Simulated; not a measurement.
# AgBr: which phonons feel the volume

AgBr in the cubic space group Fm3̄m; a = 5.841 Å. Phonons computed with PBE by density-functional perturbation theory on 4 × 4 × 4 wavevectors.

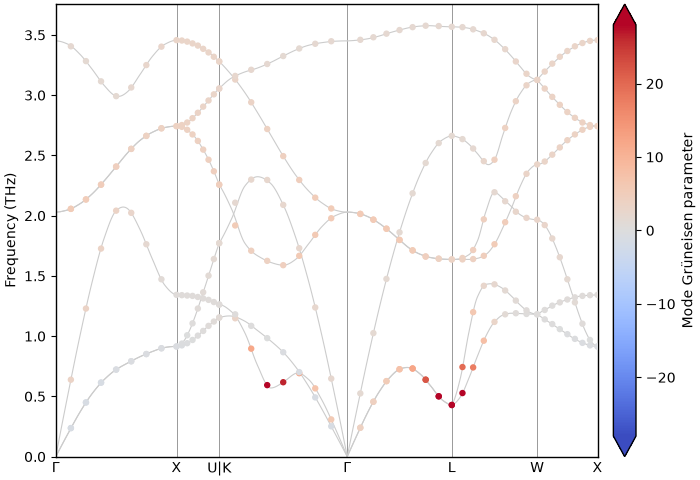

The Grüneisen parameter of a mode, −d ln ω / d ln V, tells how its frequency responds to a change of volume; here it comes from phonons at 98.5 and 101.5 % of the volume. Apart from Γ itself it runs on this path from −1.21 (between Γ and X, about 25 % of the way from Γ, 0.45 THz) to 60.05 (at L, 0.43 THz). 12 % of the points are negative: these modes stiffen as the crystal expands, and where they dominate, at low temperature, they can make it contract on heating.

Cost of the run (DFPT phonons, PBE, AgBr, 2 atoms, k-mesh 8×8×8, cutoff 420 eV, q-mesh 4×4×4): 3.2 min of wall time on 2 threads of Arm Neoverse V2, shared host.
